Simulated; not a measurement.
# Mn on the B site in BP: how the atoms around it move

Mn on the B site in BP, a crystal with space group F4̄3m: charge state −1, in a supercell of 54 atoms whose total spin moment was set to 5 μB. The atoms were relaxed with r²SCAN.

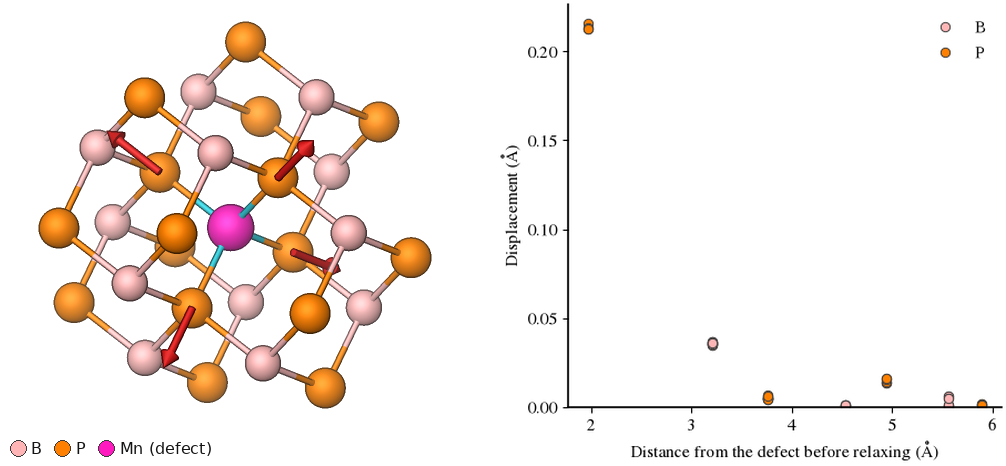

Left: the surroundings of the defect before relaxing, with arrows 7 times as long as the displacements. Right: how far each other atom moves.

The nearest neighbours of the Mn atom are four P. Their distance from it grows from 1.96 to 2.18 Å on average. The largest displacement of another atom is 0.22 Å; beyond 4.8 Å, half the shortest distance between a defect and its periodic image, no atom moves by more than 0.02 Å.

Measured cost: 5.8 min on 4 threads of Arm Neoverse V1, shared host (relaxation of atoms, r2SCAN, spin-polarised, MnB26P27, 54 atoms, charge -1, k-mesh 2×2×2, cutoff 500 eV).
